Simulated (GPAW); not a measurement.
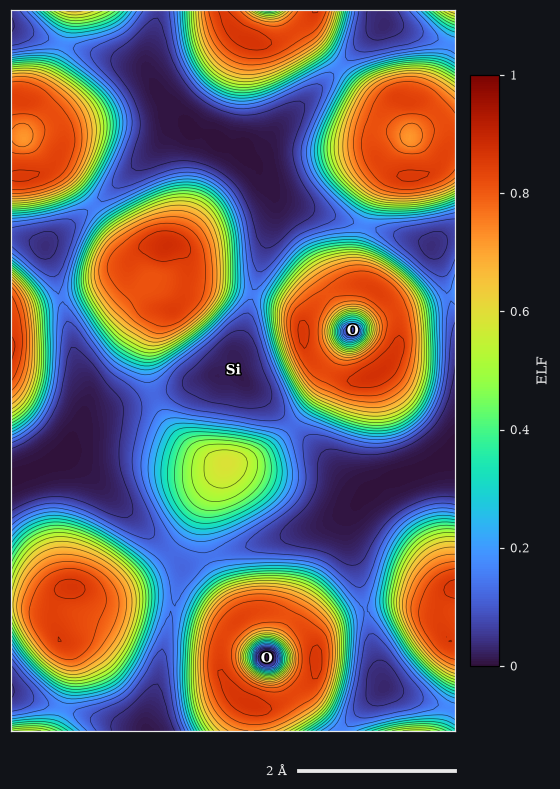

The picture shows: SiO2. ELF on the (101̄) plane of the conventional cell.

Space group P4₃2₁2; a structure from a database of computed crystals, not necessarily the ambient phase; not relaxed (largest force 0.5 eV/Å); computed pressure about 8 GPa in this cell.

Computed with Kohn-Sham DFT of a periodic cell, PBE, GPAW PAW data sets (gpaw-data 1.2.1) (GPAW).

In a PAW calculation such maps are meaningful between the atoms, not at the nuclei.

Question: Interpret the plot.

Answer: Atoms in the plane: Si and O. Atoms just off the plane (Si, 0.4 Å away and O, 0.4 Å away) can leave unmarked features too. Si–O (1.61 Å): the ELF peaks at about 0.85 between the atoms, as expected for a shared but strongly polarised pair. The ELF also peaks beside O, away from the bonds: lone-pair regions.

The PBE single point behind this (12 atoms in its input) needed 3.2 min of wall time on one thread of AMD EPYC 9R45 (Zen 5). The host was shared, so the time is rough.
